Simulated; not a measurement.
# KBr (rocksalt type): testing the settings of optics runs

Aim: run 3 optics inputs for KBr (rocksalt type) as typed, and read from each log whether it ends well.

Program: an electronic-structure code. Level of theory: plane waves, PAW; the settings change from run to run, as each input shows. These are calculated values, not measurements.

**What is known from experiment.**

KBr is an ionic crystal in which each ion has six neighbours of the other kind, so that one length, the cubic lattice constant a, fixes the structure. X-ray diffraction at 298 K on strained polycrystalline films, evaporated onto stainless steel, gives a from the (200) reflection as 6.609 Å at 50 nm thickness, 6.605 Å at 300 nm and 6.600 Å at 500 nm [2]. These printed lengths are about 0.1% larger than the listed diffraction angles give, an error as large as the differences between the films, so they do not show which film comes closest to the usual bulk value, 6.60 Å. Thermal expansion up to room temperature accounts for roughly 0.06 Å of this length, and zero-point motion adds a little more, so a static calculation should give a smaller cell.

The filled levels show in X-ray emission from a pressed powder pellet at room temperature. The K 3p → K 1s line lies at 3589.81 eV and the valence-to-core line, Br 4p → K 1s, at 3602.5 eV [3]. Their separation, 12.7 eV, is unaffected by a constant error in the energy scale.

Photoemission from corroded copper puts Br 3p₃/₂ at 182.1 eV, in what the source tentatively takes to be traces of recrystallised KBr [4].

The refractive index, from a study of microcrystalline disks, is 1.556 ± 0.001 [1].

Sources

[1] "Long-Time Relaxation of Stress-Induced Birefringence of Microcrystalline Alkali Halide Crystals" (2018, doi:10.3390/molecules23040757)
[2] "X-ray diffraction line profile analysis of KBr thin films" (2017, arXiv:1710.09690)
[3] "Probing the Local Environment in Potassium Salts and Potassium-Promoted Catalysts by Potassium Valence-to-Core X-ray Emission Spectroscopy" (2024, doi:10.1021/acs.inorgchem.4c02069)
[4] "Dissolution of Metals in Different Bromide-Based Systems: Electrochemical Measurements and Spectroscopic Investigations" (2020, doi:10.3390/ma13163630)

This is context; the session makes no direct comparison.

### 1 The starting structure

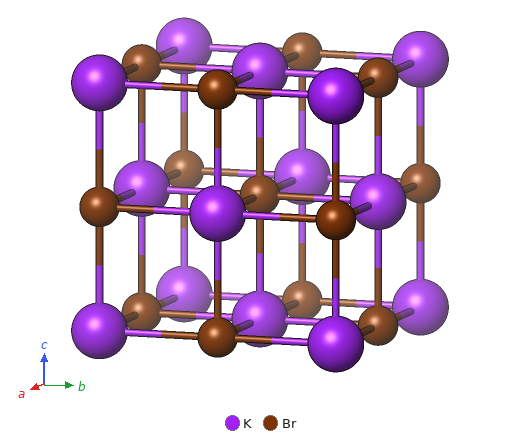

Start, viewed slightly off an axis; potassium purple, bromine brown. Atoms on the faces are drawn again on the opposite ones. The cell drawn here is the conventional one.

Coordinates:

```
CELL_PARAMETERS angstrom
0.00000 3.30225 3.30225
3.30225 0.00000 3.30225
3.30225 3.30225 0.00000
ATOMIC_POSITIONS crystal
K 0.00000 0.00000 0.00000
Br 0.50000 0.50000 0.50000
```

The cell was relaxed beforehand with r2SCAN; those runs aren't shown.

For scale, an earlier run with the standard settings (PBE, 6×6×6, gaussian width 0.1 eV, scissors 0 eV) gave ε∞ 2.82; tallest peak of ε₂: 5.2 at 9.25 eV.

### 2 Run 1

The input, input.yaml:

```yaml
crystal:
  lattice:
    - [0.0, 3.3022478201, 3.3022478201]
    - [3.3022478201, 0.0, 3.3022478201]
    - [3.3022478201, 3.3022478201, 0.0]
  atoms:
    - { symbol: K, position: [0.0, 0.0, 0.0] }
    - { symbol: Br, position: [0.5, 0.5, 0.5] }
kpoints:
  mp_grid: { grid: [4, 4, 4] }
hamiltonian:
  xc: lda
scf:
  occupations: { method: fixed }
output:
  optics:
    e_range: [0.5, 6]
    de: 0.1
    sigma: 0.4
    scissors: 1.5
    scheme: fermi_dirac
    bands: auto
    kdotp_interpolation: "off"
```

Command:

```
dft run input.yaml --threads 4 --pin off --max-ram 3686MiB --backend cpu --events-out ev --progress --plain --runs-dir out
```

The log of the run, shortened:

```text
Warning: RAYON_NUM_THREADS=4 ignored (pool sized by the plan → 4); use --threads N
[...]
Pseudopotentials: kind: paw
Pseudopotential: K, paw, valence charge 9, recommended cutoff 420 eV (normal), K.paw
Pseudopotential: Br, paw, valence charge 7, recommended cutoff 420 eV (normal), Br.paw
Functional definition: SPW92
[...]
Crystal: 2 atoms, lattice volume = 72.021 Å³
Basis set: ecut = 420 eV, 1411 PW (Γ)
Bands: 12, of which v1, the nominal top of the filled ones, is band 8 counted from 1 (7 counted from 0)
Symmetry: 48 space group operations
Space group: Fm-3m (ITA 225), of the structure as read, at distance tolerance 4.2e-5 Å
k-points: 8 of 64
[...]
SCF iter   1: F=—  HF=-4193.597852 eV  |F-HF|=—  |Δ(HF+E_count)|=         —  Δρ=4.66e-3  dr2=9.56e-3  ethr=1.77e-3  ⟨swp⟩=5.4  Hψ=528  notcnv=0  defer=13
[...]
SCF iter   8: F=-4193.594730 eV  HF=-4193.594730 eV  |F-HF|=1.82e-12  |Δ(HF+E_count)|=  3.64e-12  Δρ=5.78e-8  dr2=1.87e-12  ethr=1.00e-12  ⟨swp⟩=3.9  Hψ=363  notcnv=0
[...]
NSCF: frozen V_eff on 8 k-points
NSCF: frozen V_eff on 1 k-points
[...]
SCF converged after 8 iterations
Free energy (F): -4193.594730 eV
[...]
E sigma→0 (E₀):  -4193.594730 eV
Fermi energy:    0.774225 eV
[...]
--- Band table (eV; the first three rows and the last of 8) ---
  k-point 0: bands = ["-26.6890", "-11.5901", "-10.3639", "-10.3639", "-10.3639", "0.7742", "0.7742", "0.7742", "4.7989", "8.1297", "8.1297", "8.1297"]
[...]
```

It took 1.2 s on 4 threads of Arm Neoverse V2, shared host; peak memory 0.31 GiB.

optics.tsv begins:

```
# eps_inf(xx yy zz) = 2.684154 2.684154 2.684154
# eps_inf_bands = all
# eps_inf_summed_bands(xx yy zz) = 2.678353 2.678353 2.678353
# eps_inf_completed(xx yy zz) = 2.684154 2.684154 2.684154
# eps_inf_relative_error = 0.0224
# f_sum_n_eff(xx yy zz) = 13.436740 13.436740 13.436740 of n_electrons = 16.000000
# n_bands = 47
# n_bands_set_by = photon_energy
# valid_up_to_ev = 31.851875
# least_direct_gap_ev = 4.024684e0 at k(fractional) = 0.000000 0.000000 0.000000, k_point = 0, channel = 0, bands = 7 8 (counted from 0)
```

The dielectric function from optics.tsv (isotropic), one row in 2:

```csv
E (eV),ε₂ xx,ε₁ xx
2.50,0.00,2.81
2.70,0.00,2.84
2.90,0.00,2.86
3.10,0.00,2.90
3.30,0.00,2.93
3.50,0.01,2.98
3.70,0.01,3.02
3.90,0.02,3.08
4.10,0.03,3.14
4.30,0.05,3.21
4.50,0.07,3.29
4.70,0.11,3.37
4.90,0.17,3.45
5.10,0.23,3.53
5.30,0.29,3.61
5.50,0.36,3.68
5.70,0.41,3.78
5.90,0.49,3.91
```

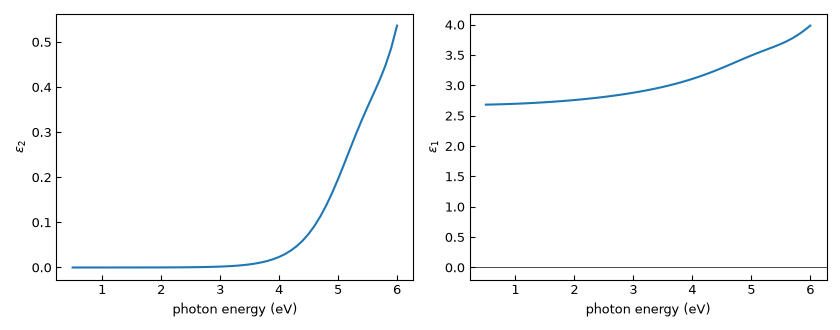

ε₂ and ε₁ against photon energy, from the bands summed.

### 3 Run 2

Changes to input.yaml since step 2:

```diff
@@ -16,8 +16,7 @@
   optics:
-    e_range: [0.5, 6]
-    de: 0.1
-    sigma: 0.4
-    scissors: 1.5
-    scheme: fermi_dirac
-    bands: auto
-    kdotp_interpolation: "off"
+    e_range: [0, 30]
+    de: 0.2
+    sigma: 0.05
+    scissors: 0.6
+    scheme: gaussian
+    bands: { spectra_wanted_up_to: 30 }
```

Command:

```
dft run input.yaml --threads 4 --pin off --max-ram 3686MiB --backend cpu --events-out ev --progress --plain --runs-dir out
```

The log of the run, shortened:

```text
Warning: RAYON_NUM_THREADS=4 ignored (pool sized by the plan → 4); use --threads N
[...]
[... 4 set-up lines as earlier in the session ...]
[...]
Crystal: 2 atoms, lattice volume = 72.021 Å³
Basis set: ecut = 420 eV, 1411 PW (Γ)
Bands: 12, of which v1, the nominal top of the filled ones, is band 8 counted from 1 (7 counted from 0)
[... 2 set-up lines as earlier in the session ...]
k-points: 8 of 64
[...]
SCF iter   1: F=—  HF=-4193.597852 eV  |F-HF|=—  |Δ(HF+E_count)|=         —  Δρ=4.66e-3  dr2=9.56e-3  ethr=1.77e-3  ⟨swp⟩=5.4  Hψ=528  notcnv=0  defer=13
[...]
SCF iter   8: F=-4193.594730 eV  HF=-4193.594730 eV  |F-HF|=1.82e-12  |Δ(HF+E_count)|=  3.64e-12  Δρ=5.78e-8  dr2=1.87e-12  ethr=1.00e-12  ⟨swp⟩=3.9  Hψ=363  notcnv=0
[...]
NSCF: frozen V_eff on 8 k-points
[...]
NSCF: frozen V_eff on 1 k-points
[...]
SCF converged after 8 iterations
Free energy (F): -4193.594730 eV
[...]
E sigma→0 (E₀):  -4193.594730 eV
Fermi energy:    0.774225 eV
[...]
--- Band table (eV; the first three rows and the last of 8) ---
  k-point 0: bands = ["-26.6890", "-11.5901", "-10.3639", "-10.3639", "-10.3639", "0.7742", "0.7742", "0.7742", "4.7989", "8.1297", "8.1297", "8.1297"]
[...]
```

It took 2.3 s on 4 threads of Arm Neoverse V2, shared host; peak memory 0.56 GiB.

From the head of optics.tsv:

```
# eps_inf(xx yy zz) = 2.823418 2.823418 2.823418
# eps_inf_bands = all
# eps_inf_summed_bands(xx yy zz) = 2.819284 2.819284 2.819284
# eps_inf_completed(xx yy zz) = 2.823418 2.823418 2.823418
# eps2_relative_error = 0.0049
# eps_inf_relative_error = 0.0038
# f_sum_n_eff(xx yy zz) = 13.604078 13.604078 13.604078 of n_electrons = 16.000000
# n_bands = 60
# n_bands_set_by = photon_energy
# valid_up_to_ev = 38.815228
# least_direct_gap_ev = 4.024684e0 at k(fractional) = 0.000000 0.000000 0.000000, k_point = 0, channel = 0, bands = 7 8 (counted from 0)
```

The dielectric function from optics.tsv (isotropic), one row in 9 (narrow peaks fall between the rows):

```tsv
E (eV)	ε₂ xx	ε₁ xx
4.00	0.00	3.41
5.80	0.95	4.30
7.60	4.62	1.79
9.40	4.40	3.06
11.20	1.41	-0.73
13.00	0.83	0.17
14.80	1.56	2.15
16.60	0.57	0.37
18.40	1.04	1.14
20.20	1.10	1.46
22.00	0.94	0.41
23.80	0.72	-0.20
25.60	0.53	0.51
27.40	0.13	0.38
29.20	0.25	0.50
```

Tallest peaks of ε₂: 5.2 at 7.20 eV, 5.1 at 9.60 eV, 3.8 at 10.20 eV.

### 4 Run 3

The input, input.yaml:

```yaml
crystal:
  lattice:
    - [0.0, 3.3022478201, 3.3022478201]
    - [3.3022478201, 0.0, 3.3022478201]
    - [3.3022478201, 3.3022478201, 0.0]
  atoms:
    - { symbol: K, position: [0.0, 0.0, 0.0] }
    - { symbol: Br, position: [0.5, 0.5, 0.5] }
kpoints:
  mp_grid: { grid: [6, 6, 6] }
hamiltonian:
  xc: r2scan
scf:
  occupations: { method: fixed }
output:
  optics:
    e_range: [0, 10]
    de: 0.1
    sigma: 0.05
    scissors: 0
    scheme: gaussian
    bands: { spectra_wanted_up_to: 10 }
  write_density: true
  write_potential: true
  elf: true
  volumetric_format: npy
```

Command:

```
dft run input.yaml --threads 4 --pin off --max-ram 3686MiB --backend cpu --events-out ev --progress --plain --runs-dir out
```

The log of the run:

```text
Warning: RAYON_NUM_THREADS=4 ignored (pool sized by the plan → 4); use --threads N
Engine: dft, aarch64-unknown-linux-gnu
[... 1 set-up line as earlier in the session ...]
Pseudopotential: K, paw, valence charge 9, recommended cutoff 500 eV (meta_gga), K.paw
Pseudopotential: Br, paw, valence charge 7, recommended cutoff 500 eV (meta_gga), Br.paw
Functional definition: r2SCAN
  parameter k0 = 0.174
  parameter k1 = 0.065
  parameter a1 = 4.9479
  exchange = r2scan_x(k0 = k0, k1 = k1, a1 = a1)
  correlation = r2scan_c
Crystal: 2 atoms, lattice volume = 72.021 Å³
Basis set: ecut = 500 eV, 1837 PW (Γ), exchange–correlation on 144×144×144 points (64 copies of the dense FFT grid, shifted against one another)
Bands: 12, of which v1, the nominal top of the filled ones, is band 8 counted from 1 (7 counted from 0)
[... 2 set-up lines as earlier in the session ...]
k-points: 16 of 216
Non-local potential: K, projectors of the file, l = 0: 3, l = 1: 2, l = 2: 2
Non-local potential: Br, projectors of the file, l = 0: 2, l = 1: 2, l = 2: 2
PAW form: soft (Blöchl's): semilocal exchange-correlation on the pseudo side does not see the compensation charge
PAW frozen core: K, regenerated for the run's functional (the file was generated under x = pbe(κ = 0.804, μ = 0.2195149727645171), c = pbe(β = 0.06672455060314922))
PAW frozen core: Br, regenerated for the run's functional (the file was generated under x = pbe(κ = 0.804, μ = 0.2195149727645171), c = pbe(β = 0.06672455060314922))
PAW one-centre angular grid: K, 302 points (default); XC on 160 Gauss nodes
PAW one-centre angular grid: Br, 302 points (default); XC on 160 Gauss nodes
Initial density: superposition of atomic densities (neutral atoms: chi_scale 0, normalization atom), corrected by the library's trained network
Initial wavefunctions: pseudopotential atomic-orbital guess
Functional: x = r2scan, c = r2scan; τ floored in thin density (d = 2e-4 eV/Å³)
SCF iter   1: F=—  HF=-4339.299594 eV  |F-HF|=—  |Δ(HF+E_count)|=         —  Δρ=2.49e-3  dr2=3.42e-3  dr2_τ=2.31e-3  ethr=1.77e-3  ⟨swp⟩=5.4  Hψ=1053  notcnv=0  defer=26
preconditioner: auto → none  [insulator: Δε(μ)=5.155 eV  Ē_g=15.673 eV  n_scr=14 (ndim 8)  ℏωp=16.4 eV  f_vac=0.061  ε∞_Penn≈2.1]
SCF iter   2: F=—  HF=-4339.313135 eV  |F-HF|=—  |Δ(HF+E_count)|=   1.35e-2  Δρ=1.04e-3  dr2=2.73e-4  dr2_τ=6.37e-5  ethr=2.14e-5  ⟨swp⟩=3.0  Hψ=507  notcnv=0  defer=30
SCF iter   3: F=—  HF=-4339.313240 eV  |F-HF|=—  |Δ(HF+E_count)|=   1.05e-4  Δρ=3.94e-4  dr2=3.93e-5  dr2_τ=5.14e-6  ethr=1.70e-6  ⟨swp⟩=2.3  Hψ=343  notcnv=0  defer=30
SCF iter   4: F=—  HF=-4339.313263 eV  |F-HF|=—  |Δ(HF+E_count)|=   2.28e-5  Δρ=6.02e-5  dr2=8.04e-7  dr2_τ=5.33e-7  ethr=2.46e-7  ⟨swp⟩=3.0  Hψ=328  notcnv=0  defer=27
SCF iter   5: F=—  HF=-4339.313268 eV  |F-HF|=—  |Δ(HF+E_count)|=   5.14e-6  Δρ=6.09e-6  dr2=1.17e-8  dr2_τ=3.75e-9  ethr=5.03e-9  ⟨swp⟩=2.0  Hψ=308  notcnv=0
SCF iter   6: F=—  HF=-4339.313268 eV  |F-HF|=—  |Δ(HF+E_count)|=   2.97e-8  Δρ=4.57e-7  dr2=1.65e-10  dr2_τ=1.55e-11  ethr=7.32e-11  ⟨swp⟩=2.0  Hψ=320  notcnv=0
SCF iter   7: F=-4339.313268 eV  HF=-4339.313268 eV  |F-HF|=1.82e-12  |Δ(HF+E_count)|=  1.46e-11  Δρ=4.78e-8  dr2=9.84e-13  dr2_τ=1.57e-13  ethr=1.00e-12  ⟨swp⟩=5.7  Hψ=983  notcnv=0
SCF 1 converged in 7 iterations: F = -4339.313268 eV  dr2 = 9.84e-13
NSCF: frozen V_eff on 16 k-points
Optics k sum: 0 of 16 k-points
[...]
NSCF: frozen V_eff on 1 k-points
NSCF: frozen V_eff on 1 k-points
output.optics: what the bands over the 21 summed would add to eps1, eps2 and the energy-loss function is held between a lower and an upper bound (8 Lanczos steps). eps1, eps2 and their loss function (loss_summed_bands) are given on every row as the summed bands alone make them. Along an axis, on a row where the two bounds hold the loss function to about 1 % of the greater of itself and 0.5 % of |1/eps|, its cell (loss_completed) is given, with the completed eps1 and eps2 that it is formed of (a cell that is left empty reads nan in the table and null in the record). The two bounds hold it so along every axis on all 101 rows up to 10.000 eV. The run works to bound the rows up to 10.000 eV and no higher ones: a peak of the loss function over that energy may be left empty with no warning. To have the run work for it, set output.optics.bands.spectra_wanted_up_to to a higher energy. perfect_screening_sum, loss_f_sum_n_eff and, beside carriers, perfect_screening_limit are those of loss_summed_bands: over the bounded function the two sums would run over rows that are not all bounded, and lack what the bands left out lay past the top of the energy grid. Bounded is said of the bands left out alone, which are those that the basis at basis.ecutwfc holds: it says nothing of that cutoff, of the k-point mesh, of what the sum inside its cells errs by (eps2_relative_error), of the factors of all_electron_strengths, nor of how far the SCF is converged. The bands left out are taken at the k-points, and what their mean over the points' cells stands off that by is in neither bound: the run's estimate of it, which the test of a row counts in, is 0.04 % of |eps| at the most among the values given; where the mean stood off by over 0.5 % the points' spread read 0.1 to 3 times that
SCF converged after 7 iterations
Free energy (F): -4339.313268 eV
Harris-Foulkes:  -4339.313268 eV  (|F-HF|=1.82e-12)
Internal energy: -4339.313268 eV  (E = F + TS)
E sigma→0 (E₀):  -4339.313268 eV
Fermi energy:    0.650808 eV
--- Per-component energies (eV) ---
  E_band       = -144.697330
  E_kinetic    = 388.887258
  E_local      = -839.130345  (includes V_loc(G=0)·N_el)
  E_nonlocal   = 82.397492
  E_hartree    = 272.019762
  E_xc         = -385.710285
  E_vxc        = -302.342561  (∫ρ·V_xc dr)
  E_paw        = -3057.981468  (= ΣΔE_a)
  E_vpaw       = -35.694102  (= ΣTr[D̂ρ^β])
  E_aug_tail   = -0.000003  (compensation charges beyond the density's cutoff)
  E_vtau       = 17.145432  (kinetic-family band-sum trace: ∫τ·v_τ [+ j·A + Jᵃ·Aᵃ] dr)
  E_ewald      = -799.441300
  E_core_change = -0.354379  (= ΣΔE_core)
  E_smearing   = -0.000000  (= −TS)
  E_closure    = 0.000000  (closes the sum)
  Σ components = -4339.313268   (vs F -4339.313268, Δ=0.00e0)
--- Band table (eV; the first three rows and the last of 16) ---
  k-point 0: bands = ["-28.1647", "-12.0618", "-10.8706", "-10.8706", "-10.8706", "0.6508", "0.6508", "0.6508", "5.7220", "8.8855", "8.8855", "8.8855"]
  k-point 1: bands = ["-28.1634", "-12.1075", "-10.8718", "-10.8718", "-10.8057", "0.2978", "0.5639", "0.5639", "6.3719", "8.7028", "9.2228", "9.2228"]
  k-point 2: bands = ["-28.1606", "-12.1877", "-10.8742", "-10.8742", "-10.6863", "-0.2712", "0.3999", "0.3999", "7.4387", "8.9656", "10.1261", "10.1261"]
  k-point 15: bands = ["-28.1576", "-12.0290", "-10.9463", "-10.9194", "-10.8095", "-0.0608", "0.1816", "0.2011", "7.7636", "9.4069", "9.5226", "10.7371"]
```

Wall time 4.7 s (4 threads of Arm Neoverse V2, shared host); peak memory 0.68 GiB.

optics.tsv begins:

```
# eps_inf(xx yy zz) = 2.636062 2.636062 2.636062
# eps_inf_bands = all
# eps_inf_summed_bands(xx yy zz) = 2.579153 2.579153 2.579153
# eps_inf_completed(xx yy zz) = 2.636062 2.636062 2.636062
# eps2_relative_error = 0.0023
# eps_inf_relative_error = 0.0055
# f_sum_n_eff(xx yy zz) = 12.371024 12.371024 12.371024 of n_electrons = 16.000000
# n_bands = 21
# n_bands_set_by = photon_energy
# valid_up_to_ev = 16.604777
# least_direct_gap_ev = 5.071239e0 at k(fractional) = 0.000000 0.000000 0.000000, k_point = 0, channel = 0, bands = 7 8 (counted from 0)
```

The dielectric function from optics.tsv (isotropic), one row in 4 (narrow peaks fall between the rows):

```
E (eV)  ε₂ xx  ε₁ xx
  4.80   0.00   3.36
  5.20   0.26   3.76
  5.60   0.52   3.83
  6.00   0.70   3.99
  6.40   0.88   4.34
  6.80   1.92   5.09
  7.20   3.32   4.77
  7.60   4.68   2.77
  8.00   3.70   1.21
  8.40   2.62   1.49
  8.80   2.13   1.44
  9.20   1.31   2.10
  9.60   2.46   3.48
 10.00   5.42   1.76
```

Tallest peaks of ε₂: 4.8 at 7.50 eV, 2.6 at 8.30 eV. ε₂ still climbs above these at the end of the range, so the main peak lies higher.

### 5 Summary

| run | settings | ended | result | time |
| --- | --- | --- | --- | --- |
| 1 | LDA, 4×4×4, fermi-dirac width 0.4 eV, scissors 1.5 eV | converged | ε∞ 2.68; tallest peak of ε₂: no peak (range ends at 6.0 eV) | 1.2 s |
| 2 | LDA, 4×4×4, gaussian width 0.05 eV, scissors 0.6 eV | converged | ε∞ 2.82; tallest peak of ε₂: 5.2 at 7.20 eV | 2.3 s |
| 3 | r2SCAN, 6×6×6, gaussian width 0.05 eV, scissors 0 eV | converged | ε∞ 2.64; tallest peak of ε₂: not reached: ε₂ still climbs at 10.0 eV | 4.7 s |

In words: 3 converged. Among the runs without a faulty setting ε∞ spans 2.64 (r2SCAN, scissors 0 eV) to 2.82 (LDA, scissors 0.6 eV); meshes, bands summed and other settings differ too, as the inputs show. These values shouldn't be quoted for the material: the settings weren't chosen for accuracy.
